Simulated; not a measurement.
# Magnetic order in a calculation of Ta₂CoO₆

Ta₂CoO₆, tetragonal, space group P4₂/mnm (No. 136). Collinear spins, PBEsol+U. Red arrows stand for moments up, blue ones for moments down; the arrows' direction in space is only a way to draw them. Other atoms are drawn small. Thin lines mark a cell that repeats in the calculation.

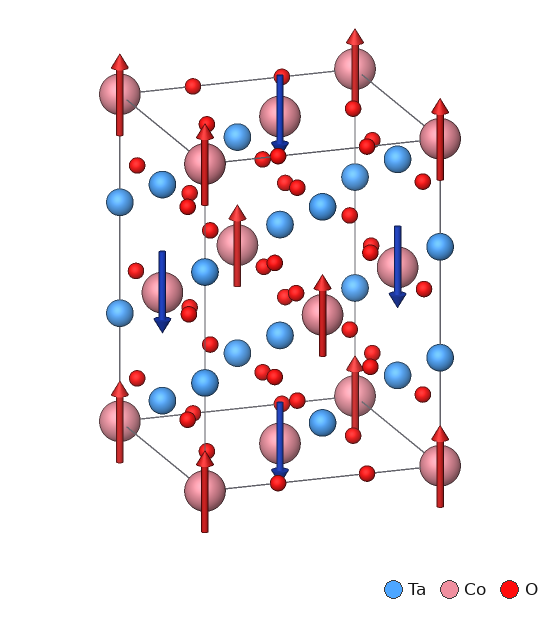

The Co atoms carry 2.56 μB each, as the program attributes them to the atoms. Counted once each, as many moments point up as down, so the order is antiferromagnetic; the picture shows some atoms more than once. Seen from any one Co atom, all four Co at 4.74 Å are antiparallel; of the 8 Co at 5.68 Å, 4 are parallel and 4 antiparallel; all four Co at 6.70 Å are parallel. One run doesn't tell whether another order has a lower energy.

Run time: 8.2 s on 1 × NVIDIA GB200 (shared by up to 2 runs) with 32 threads of Arm Neoverse V2, shared host (SCF, PBEsol+U, spin-polarised, Ta2CoO6, 36 atoms, k-mesh 4×8×4, cutoff 420 eV).
